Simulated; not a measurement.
## Molecular dynamics, with input and output: MgBr$_{2}$

The run: molecular dynamics of MgBr$_{2}$. Method and program: RKS revPBE/6-31G*.

The geometry comes from this level: PBE0-D4/def2-TZVP. Figures and captions count atoms from 1; the log counts them from 0 in places.

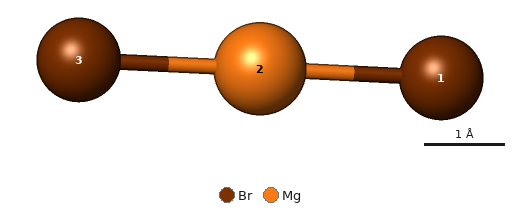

*The structure as given in the input (ball-and-stick view, seen at a tilt; atoms are numbered from 1 in the order of the input). Sticks mark near contacts.*

**Input**
```yaml
crystal:
  periodic: [false, false, false]
  atoms:
    - {symbol: Br, position_ang: [-1.912894, 0.888934, -0.956958]}
    - {symbol: Mg, position_ang: [-0.003452, -0.020421, -0.003765]}
    - {symbol: Br, position_ang: [1.905347, -0.933213, 0.947424]}
basis:
  gaussian: {orbitals: "6-31G*"}
hamiltonian: {xc: {name: revPBE}}
md: {timestep: 1 fs, n_steps: 30, ensemble: nve, temperature: 1000, initial_velocities: maxwell_boltzmann, seed: 850}
```

Machine: 4 threads of Arm Neoverse V1, 23 GiB of memory available, shared host.

Launched with:
```bash
dft run in.yaml --threads 4 --pin off --events-out ev --progress --plain --max-ram 10444MiB
```

**The program's output**
```
Functional definition: revPBE
  name "revPBE"
  cite "Zhang & Yang, Phys. Rev. Lett. 80, 890 (1998) doi:10.1103/PhysRevLett.80.890"
  cite "Perdew, Burke & Ernzerhof, Phys. Rev. Lett. 77, 3865 (1996) doi:10.1103/PhysRevLett.77.3865"
  parameter kappa = 1.245
  parameter beta = 0.06672455060314922
  exchange = pbe_x(kappa = kappa, mu = beta*pi^2/3)
  correlation = pbe_c(beta = beta)
914 factors; their error is unknown
mean field evaluation 1: about -145509.9103 eV, gradient 1.9e1 eV
mean field evaluation 2: about -145507.8689 eV, gradient 3.3e1 eV
mean field evaluation 4: about -145511.3887 eV, gradient 7.0e-1 eV
mean field evaluation 8: about -145511.3587 eV, gradient 1.0e-2 eV
mean field -145511.35870338 eV, -5347.4438012078 hartree, gradient 1.8e-6 eV, S^2 0.000000; 0 other end points of the search recorded, 0 dependent functions left out
the calculation of the forces begins
reference -145511.35874898 eV, -5347.4438028834 hartree; 41, 41 occupied and 48, 48 virtual orbitals, 914 factors
md step     0: t =     0.00 fs  T =  1000.0 K  F+E_penalty+E_count = -145511.35870338 eV  E_kin = 0.129260 eV  conserved = -145511.22944338 eV  (25 SCF iters)
these checks for a lower state are left out or cut short: starts, cluster_reference, orbital_swaps, neighbouring_geometries, increment
914 factors; their error is unknown
mean field evaluation 16: about -145511.3918 eV, gradient 2.0e-1 eV
mean field -145511.36049086 eV, -5347.4438668963 hartree, gradient 5.8e-6 eV, S^2 0.000000; 0 other end points of the search recorded, 0 dependent functions left out
the calculation of the forces begins
reference -145511.36053646 eV, -5347.4438685723 hartree; 41, 41 occupied and 48, 48 virtual orbitals, 914 factors
md step     1: t =     1.00 fs  T =  1013.8 K  F+E_penalty+E_count = -145511.36049086 eV  E_kin = 0.131047 eV  conserved = -145511.22944398 eV  (28 SCF iters)
[... from here on the SCF iterations and repeated set-up lines of each step are left out, up to the last step ...]
md step     2: t =     2.00 fs  T =  1025.9 K  F+E_penalty+E_count = -145511.36204672 eV  E_kin = 0.132603 eV  conserved = -145511.22944421 eV  (28 SCF iters)
md step     3: t =     3.00 fs  T =  1036.1 K  F+E_penalty+E_count = -145511.36336658 eV  E_kin = 0.133923 eV  conserved = -145511.22944399 eV  (28 SCF iters)
md step     4: t =     4.00 fs  T =  1044.5 K  F+E_penalty+E_count = -145511.36445077 eV  E_kin = 0.135007 eV  conserved = -145511.22944366 eV  (28 SCF iters)
md step     5: t =     5.00 fs  T =  1051.1 K  F+E_penalty+E_count = -145511.36530300 eV  E_kin = 0.135860 eV  conserved = -145511.22944328 eV  (28 SCF iters)
md step     6: t =     6.00 fs  T =  1055.9 K  F+E_penalty+E_count = -145511.36592974 eV  E_kin = 0.136487 eV  conserved = -145511.22944275 eV  (28 SCF iters)
md step     7: t =     7.00 fs  T =  1059.1 K  F+E_penalty+E_count = -145511.36633983 eV  E_kin = 0.136898 eV  conserved = -145511.22944213 eV  (27 SCF iters)
md step     8: t =     8.00 fs  T =  1060.7 K  F+E_penalty+E_count = -145511.36654365 eV  E_kin = 0.137102 eV  conserved = -145511.22944167 eV  (28 SCF iters)
md step     9: t =     9.00 fs  T =  1060.7 K  F+E_penalty+E_count = -145511.36655208 eV  E_kin = 0.137111 eV  conserved = -145511.22944147 eV  (28 SCF iters)
md step    10: t =    10.00 fs  T =  1059.4 K  F+E_penalty+E_count = -145511.36637516 eV  E_kin = 0.136934 eV  conserved = -145511.22944088 eV  (28 SCF iters)
md step    11: t =    11.00 fs  T =  1056.7 K  F+E_penalty+E_count = -145511.36602338 eV  E_kin = 0.136583 eV  conserved = -145511.22944038 eV  (28 SCF iters)
md step    12: t =    12.00 fs  T =  1052.7 K  F+E_penalty+E_count = -145511.36550542 eV  E_kin = 0.136066 eV  conserved = -145511.22943985 eV  (28 SCF iters)
md step    13: t =    13.00 fs  T =  1047.4 K  F+E_penalty+E_count = -145511.36482863 eV  E_kin = 0.135389 eV  conserved = -145511.22943946 eV  (28 SCF iters)
md step    14: t =    14.00 fs  T =  1041.0 K  F+E_penalty+E_count = -145511.36399844 eV  E_kin = 0.134559 eV  conserved = -145511.22943931 eV  (28 SCF iters)
md step    15: t =    15.00 fs  T =  1033.4 K  F+E_penalty+E_count = -145511.36301798 eV  E_kin = 0.133579 eV  conserved = -145511.22943916 eV  (28 SCF iters)
md step    16: t =    16.00 fs  T =  1024.7 K  F+E_penalty+E_count = -145511.36188862 eV  E_kin = 0.132450 eV  conserved = -145511.22943902 eV  (28 SCF iters)
md step    17: t =    17.00 fs  T =  1014.8 K  F+E_penalty+E_count = -145511.36061023 eV  E_kin = 0.131171 eV  conserved = -145511.22943921 eV  (26 SCF iters)
md step    18: t =    18.00 fs  T =  1003.7 K  F+E_penalty+E_count = -145511.35918033 eV  E_kin = 0.129741 eV  conserved = -145511.22943938 eV  (28 SCF iters)
md step    19: t =    19.00 fs  T =   991.5 K  F+E_penalty+E_count = -145511.35759577 eV  E_kin = 0.128156 eV  conserved = -145511.22943980 eV  (28 SCF iters)
md step    20: t =    20.00 fs  T =   978.0 K  F+E_penalty+E_count = -145511.35585210 eV  E_kin = 0.126412 eV  conserved = -145511.22944042 eV  (28 SCF iters)
md step    21: t =    21.00 fs  T =   963.2 K  F+E_penalty+E_count = -145511.35394391 eV  E_kin = 0.124503 eV  conserved = -145511.22944077 eV  (28 SCF iters)
md step    22: t =    22.00 fs  T =   947.1 K  F+E_penalty+E_count = -145511.35186646 eV  E_kin = 0.122425 eV  conserved = -145511.22944115 eV  (28 SCF iters)
md step    23: t =    23.00 fs  T =   929.7 K  F+E_penalty+E_count = -145511.34961496 eV  E_kin = 0.120173 eV  conserved = -145511.22944151 eV  (28 SCF iters)
md step    24: t =    24.00 fs  T =   910.9 K  F+E_penalty+E_count = -145511.34718524 eV  E_kin = 0.117744 eV  conserved = -145511.22944167 eV  (28 SCF iters)
md step    25: t =    25.00 fs  T =   890.7 K  F+E_penalty+E_count = -145511.34457459 eV  E_kin = 0.115133 eV  conserved = -145511.22944176 eV  (27 SCF iters)
md step    26: t =    26.00 fs  T =   869.1 K  F+E_penalty+E_count = -145511.34178158 eV  E_kin = 0.112340 eV  conserved = -145511.22944173 eV  (28 SCF iters)
md step    27: t =    27.00 fs  T =   846.1 K  F+E_penalty+E_count = -145511.33880646 eV  E_kin = 0.109365 eV  conserved = -145511.22944142 eV  (28 SCF iters)
md step    28: t =    28.00 fs  T =   821.7 K  F+E_penalty+E_count = -145511.33565186 eV  E_kin = 0.106211 eV  conserved = -145511.22944103 eV  (28 SCF iters)
md step    29: t =    29.00 fs  T =   795.9 K  F+E_penalty+E_count = -145511.33232255 eV  E_kin = 0.102882 eV  conserved = -145511.22944070 eV  (28 SCF iters)
these checks for a lower state are left out or cut short: starts, cluster_reference, orbital_swaps, neighbouring_geometries, increment
914 factors; their error is unknown
mean field -145511.32882517 eV, -5347.4427032039 hartree, gradient 9.5e-6 eV, S^2 0.000000; 0 other end points of the search recorded, 0 dependent functions left out
the calculation of the forces begins
reference -145511.32887100 eV, -5347.4427048881 hartree; 41, 41 occupied and 48, 48 virtual orbitals, 914 factors
914 factors; their error is unknown
mean field evaluation 288: about -145511.3288 eV, gradient 9.4e-6 eV
mean field -145511.32882517 eV, -5347.4427032039 hartree, gradient 9.4e-6 eV, S^2 0.000000; 1 other end points of the search recorded, 0 dependent functions left out
the calculation of the forces begins
reference -145511.32887100 eV, -5347.4427048881 hartree; 41, 41 occupied and 48, 48 virtual orbitals, 914 factors
md step    30: t =    30.00 fs  T =   768.9 K  F+E_penalty+E_count = -145511.32882517 eV  E_kin = 0.099385 eV  conserved = -145511.22944015 eV  (26 SCF iters)
```

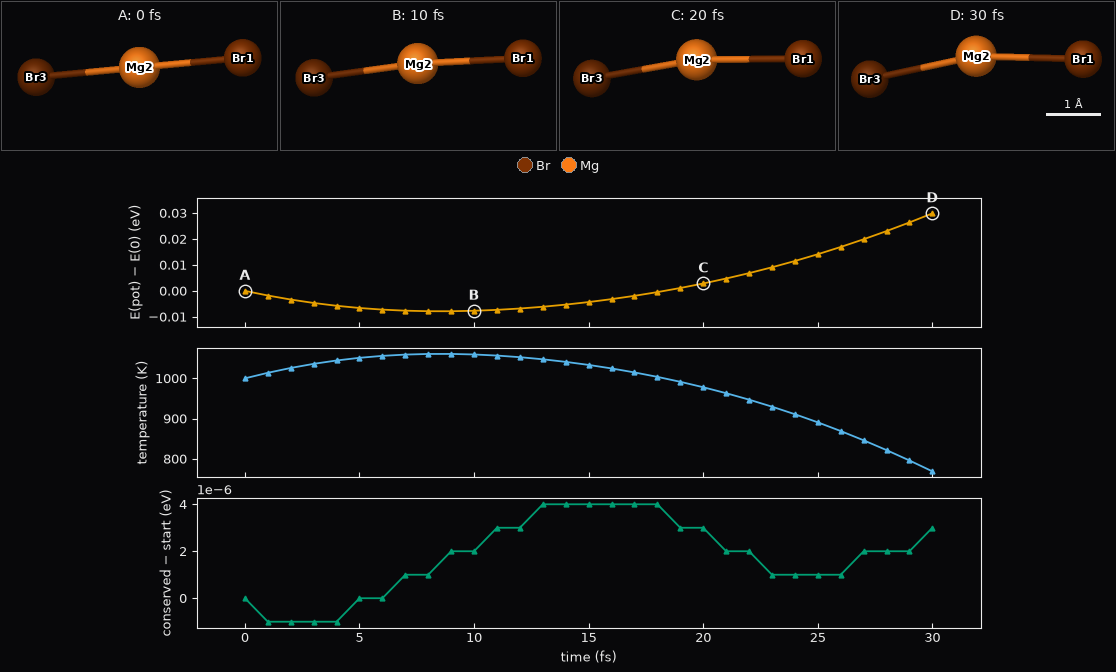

*Frames of the molecular dynamics (ball-and-stick, seen at a tilt) above the curves, on which the letters mark them.*

The trajectory kept here has 31 frames over 30 fs. The temperature starts at 1000 K, ranges from 769 to 1061 K and averages 924 K over the second half. The potential energy ends 0.030 eV above its first value. The conserved quantity stays within 5e-06 eV. After an unweighted best fit of the last frame on the first, the root-mean-square displacement is 0.13 Å.

```
Total energy: -145511.32887100 eV, -5347.4427048881 hartree
Atom 0 at    -1.981769     0.892442    -1.004512 Å, force     0.462542    -0.104415     0.282996 eV/Å
Atom 1 at     0.035410     0.156043     0.103298 Å, force    -0.137192    -0.156605    -0.168275 eV/Å
Atom 2 at     1.962401    -0.990397     0.962411 Å, force    -0.325350     0.261020    -0.114721 eV/Å
Dipole moment:     0.044410     0.175696     0.110675 e Å
```

**Trajectory as extended XYZ (Å, eV, eV/Å), 31 frames, from step=0 to step=30**
```
3
Properties=species:S:1:pos:R:3:forces:R:3 step=0 time_fs=0.0 energy=-145511.35870 temperature=1000.0
Br   -1.9129    0.8889   -0.9570   -0.3320   0.1587  -0.1655
Mg   -0.0035   -0.0204   -0.0038   -0.0001  -0.0005  -0.0003
Br    1.9053   -0.9332    0.9474    0.3321  -0.1582   0.1658
3
Properties=species:S:1:pos:R:3:forces:R:3 step=1 time_fs=1.0 energy=-145511.36049 temperature=1013.8
Br   -1.9153    0.8890   -0.9586   -0.2884   0.1392  -0.1431
Mg   -0.0007   -0.0149    0.0007   -0.0409   0.0165  -0.0218
Br    1.9069   -0.9350    0.9477    0.3292  -0.1557   0.1648
3
Properties=species:S:1:pos:R:3:forces:R:3 step=2 time_fs=2.0 energy=-145511.36205 temperature=1025.9
Br   -1.9177    0.8892   -0.9603   -0.2449   0.1202  -0.1207
Mg    0.0020   -0.0094    0.0051   -0.0805   0.0325  -0.0428
Br    1.9085   -0.9368    0.9481    0.3255  -0.1527   0.1635
3
Properties=species:S:1:pos:R:3:forces:R:3 step=3 time_fs=3.0 energy=-145511.36337 temperature=1036.1
Br   -1.9201    0.8893   -0.9620   -0.2020   0.1017  -0.0983
Mg    0.0047   -0.0039    0.0095   -0.1187   0.0475  -0.0633
Br    1.9101   -0.9386    0.9484    0.3206  -0.1492   0.1616
3
Properties=species:S:1:pos:R:3:forces:R:3 step=4 time_fs=4.0 energy=-145511.36445 temperature=1044.5
Br   -1.9226    0.8894   -0.9637   -0.1596   0.0838  -0.0762
Mg    0.0073    0.0016    0.0138   -0.1549   0.0612  -0.0830
Br    1.9118   -0.9404    0.9488    0.3145  -0.1450   0.1592
3
Properties=species:S:1:pos:R:3:forces:R:3 step=5 time_fs=5.0 energy=-145511.36530 temperature=1051.1
Br   -1.9251    0.8896   -0.9654   -0.1181   0.0667  -0.0543
Mg    0.0099    0.0072    0.0182   -0.1890   0.0735  -0.1018
Br    1.9135   -0.9423    0.9492    0.3071  -0.1401   0.1560
3
Properties=species:S:1:pos:R:3:forces:R:3 step=6 time_fs=6.0 energy=-145511.36593 temperature=1055.9
Br   -1.9276    0.8897   -0.9671   -0.0776   0.0503  -0.0328
Mg    0.0124    0.0128    0.0225   -0.2205   0.0842  -0.1195
Br    1.9152   -0.9441    0.9496    0.2982  -0.1345   0.1522
3
Properties=species:S:1:pos:R:3:forces:R:3 step=7 time_fs=7.0 energy=-145511.36634 temperature=1059.1
Br   -1.9301    0.8899   -0.9688   -0.0383   0.0347  -0.0117
Mg    0.0148    0.0184    0.0267   -0.2494   0.0932  -0.1360
Br    1.9170   -0.9460    0.9500    0.2876  -0.1279   0.1477
3
Properties=species:S:1:pos:R:3:forces:R:3 step=8 time_fs=8.0 energy=-145511.36654 temperature=1060.7
Br   -1.9326    0.8901   -0.9705   -0.0002   0.0200   0.0088
Mg    0.0171    0.0241    0.0309   -0.2752   0.1005  -0.1512
Br    1.9188   -0.9479    0.9504    0.2755  -0.1204   0.1424
3
Properties=species:S:1:pos:R:3:forces:R:3 step=9 time_fs=9.0 energy=-145511.36655 temperature=1060.7
Br   -1.9351    0.8903   -0.9722    0.0364   0.0061   0.0287
Mg    0.0193    0.0298    0.0351   -0.2980   0.1059  -0.1650
Br    1.9206   -0.9498    0.9509    0.2616  -0.1120   0.1362
3
Properties=species:S:1:pos:R:3:forces:R:3 step=10 time_fs=10.0 energy=-145511.36638 temperature=1059.4
Br   -1.9376    0.8904   -0.9739    0.0716  -0.0068   0.0480
Mg    0.0214    0.0355    0.0391   -0.3175   0.1093  -0.1773
Br    1.9225   -0.9517    0.9514    0.2459  -0.1025   0.1293
3
Properties=species:S:1:pos:R:3:forces:R:3 step=11 time_fs=11.0 energy=-145511.36602 temperature=1056.7
Br   -1.9401    0.8906   -0.9756    0.1052  -0.0188   0.0666
Mg    0.0234    0.0413    0.0431   -0.3337   0.1109  -0.1882
Br    1.9244   -0.9537    0.9518    0.2285  -0.0920   0.1216
3
Properties=species:S:1:pos:R:3:forces:R:3 step=12 time_fs=12.0 energy=-145511.36550 temperature=1052.7
Br   -1.9426    0.8908   -0.9773    0.1373  -0.0299   0.0845
Mg    0.0252    0.0471    0.0471   -0.3466   0.1104  -0.1976
Br    1.9264   -0.9556    0.9523    0.2093  -0.0805   0.1131
3
Properties=species:S:1:pos:R:3:forces:R:3 step=13 time_fs=13.0 energy=-145511.36483 temperature=1047.4
Br   -1.9451    0.8909   -0.9790    0.1677  -0.0402   0.1016
Mg    0.0269    0.0530    0.0509   -0.3561   0.1080  -0.2054
Br    1.9283   -0.9576    0.9529    0.1884  -0.0679   0.1039
3
Properties=species:S:1:pos:R:3:forces:R:3 step=14 time_fs=14.0 energy=-145511.36400 temperature=1041.0
Br   -1.9476    0.8911   -0.9807    0.1965  -0.0495   0.1179
Mg    0.0284    0.0589    0.0547   -0.3623   0.1037  -0.2118
Br    1.9303   -0.9595    0.9534    0.1658  -0.0542   0.0939
3
Properties=species:S:1:pos:R:3:forces:R:3 step=15 time_fs=15.0 energy=-145511.36302 temperature=1033.4
Br   -1.9500    0.8913   -0.9824    0.2237  -0.0580   0.1335
Mg    0.0299    0.0649    0.0583   -0.3653   0.0975  -0.2167
Br    1.9323   -0.9615    0.9539    0.1416  -0.0395   0.0832
3
Properties=species:S:1:pos:R:3:forces:R:3 step=16 time_fs=16.0 energy=-145511.36189 temperature=1024.7
Br   -1.9524    0.8914   -0.9840    0.2492  -0.0656   0.1483
Mg    0.0311    0.0709    0.0619   -0.3651   0.0894  -0.2203
Br    1.9343   -0.9635    0.9545    0.1159  -0.0239   0.0719
3
Properties=species:S:1:pos:R:3:forces:R:3 step=17 time_fs=17.0 energy=-145511.36061 temperature=1014.8
Br   -1.9548    0.8916   -0.9856    0.2732  -0.0724   0.1623
Mg    0.0322    0.0769    0.0655   -0.3620   0.0796  -0.2224
Br    1.9364   -0.9655    0.9550    0.0888  -0.0072   0.0601
3
Properties=species:S:1:pos:R:3:forces:R:3 step=18 time_fs=18.0 energy=-145511.35918 temperature=1003.7
Br   -1.9571    0.8917   -0.9872    0.2956  -0.0784   0.1756
Mg    0.0332    0.0830    0.0689   -0.3560   0.0681  -0.2233
Br    1.9384   -0.9674    0.9556    0.0604   0.0103   0.0477
3
Properties=species:S:1:pos:R:3:forces:R:3 step=19 time_fs=19.0 energy=-145511.35760 temperature=991.5
Br   -1.9594    0.8918   -0.9888    0.3165  -0.0837   0.1881
Mg    0.0340    0.0891    0.0722   -0.3474   0.0551  -0.2230
Br    1.9404   -0.9694    0.9562    0.0309   0.0286   0.0349
3
Properties=species:S:1:pos:R:3:forces:R:3 step=20 time_fs=20.0 energy=-145511.35585 temperature=978.0
Br   -1.9617    0.8919   -0.9904    0.3359  -0.0883   0.1999
Mg    0.0347    0.0952    0.0754   -0.3362   0.0406  -0.2216
Br    1.9425   -0.9714    0.9568    0.0003   0.0477   0.0217
3
Properties=species:S:1:pos:R:3:forces:R:3 step=21 time_fs=21.0 energy=-145511.35394 temperature=963.2
Br   -1.9639    0.8920   -0.9919    0.3539  -0.0922   0.2110
Mg    0.0353    0.1013    0.0786   -0.3229   0.0248  -0.2192
Br    1.9446   -0.9734    0.9573   -0.0310   0.0675   0.0082
3
Properties=species:S:1:pos:R:3:forces:R:3 step=22 time_fs=22.0 energy=-145511.35187 temperature=947.1
Br   -1.9661    0.8921   -0.9934    0.3705  -0.0955   0.2214
Mg    0.0357    0.1075    0.0817   -0.3074   0.0077  -0.2158
Br    1.9466   -0.9753    0.9579   -0.0631   0.0878  -0.0055
3
Properties=species:S:1:pos:R:3:forces:R:3 step=23 time_fs=23.0 energy=-145511.34962 temperature=929.7
Br   -1.9682    0.8922   -0.9949    0.3859  -0.0982   0.2311
Mg    0.0360    0.1136    0.0847   -0.2902  -0.0104  -0.2117
Br    1.9486   -0.9773    0.9585   -0.0957   0.1087  -0.0194
3
Properties=species:S:1:pos:R:3:forces:R:3 step=24 time_fs=24.0 energy=-145511.34718 temperature=910.9
Br   -1.9703    0.8923   -0.9964    0.3999  -0.1004   0.2401
Mg    0.0362    0.1197    0.0876   -0.2713  -0.0295  -0.2068
Br    1.9507   -0.9792    0.9591   -0.1286   0.1300  -0.0333
3
Properties=species:S:1:pos:R:3:forces:R:3 step=25 time_fs=25.0 energy=-145511.34457 temperature=890.7
Br   -1.9723    0.8923   -0.9978    0.4129  -0.1021   0.2486
Mg    0.0363    0.1259    0.0904   -0.2511  -0.0495  -0.2014
Br    1.9527   -0.9811    0.9597   -0.1618   0.1516  -0.0472
3
Properties=species:S:1:pos:R:3:forces:R:3 step=26 time_fs=26.0 energy=-145511.34178 temperature=869.1
Br   -1.9743    0.8924   -0.9992    0.4247  -0.1033   0.2565
Mg    0.0363    0.1320    0.0931   -0.2297  -0.0701  -0.1954
Br    1.9547   -0.9830    0.9602   -0.1950   0.1734  -0.0611
3
Properties=species:S:1:pos:R:3:forces:R:3 step=27 time_fs=27.0 energy=-145511.33881 temperature=846.1
Br   -1.9763    0.8924   -1.0006    0.4355  -0.1041   0.2639
Mg    0.0362    0.1381    0.0958   -0.2075  -0.0912  -0.1890
Br    1.9567   -0.9849    0.9608   -0.2281   0.1953  -0.0749
3
Properties=species:S:1:pos:R:3:forces:R:3 step=28 time_fs=28.0 energy=-145511.33565 temperature=821.7
Br   -1.9782    0.8924   -1.0019    0.4454  -0.1045   0.2707
Mg    0.0360    0.1441    0.0983   -0.1845  -0.1128  -0.1823
Br    1.9586   -0.9868    0.9613   -0.2609   0.2173  -0.0884
3
Properties=species:S:1:pos:R:3:forces:R:3 step=29 time_fs=29.0 energy=-145511.33232 temperature=795.9
Br   -1.9800    0.8924   -1.0032    0.4544  -0.1046   0.2771
Mg    0.0357    0.1501    0.1009   -0.1610  -0.1346  -0.1753
Br    1.9605   -0.9886    0.9619   -0.2934   0.2392  -0.1017
3
Properties=species:S:1:pos:R:3:forces:R:3 step=30 time_fs=30.0 energy=-145511.32883 temperature=768.9
Br   -1.9818    0.8924   -1.0045    0.4625  -0.1044   0.2830
Mg    0.0354    0.1560    0.1033   -0.1372  -0.1566  -0.1683
Br    1.9624   -0.9904    0.9624   -0.3253   0.2610  -0.1147
```

**Summary**

- outcome: finished
- mean temperature over the second half: 924 K
- trajectory: 30 steps, 30 fs
- ensemble: nve
- temperature in the input: 1000 K
- time step: 1 fs
- potential energy (last step): −145511.3289 eV
- SCF solution under orbital rotations (last step): stable
- largest force (length of the vector) (last step): 0.552 eV/Å
- dipole moment (last step): 1.02 D
- wall time: 21 s (CPU time 76 s)
- peak memory: 0.15 GiB

So short a trajectory is not equilibrated.
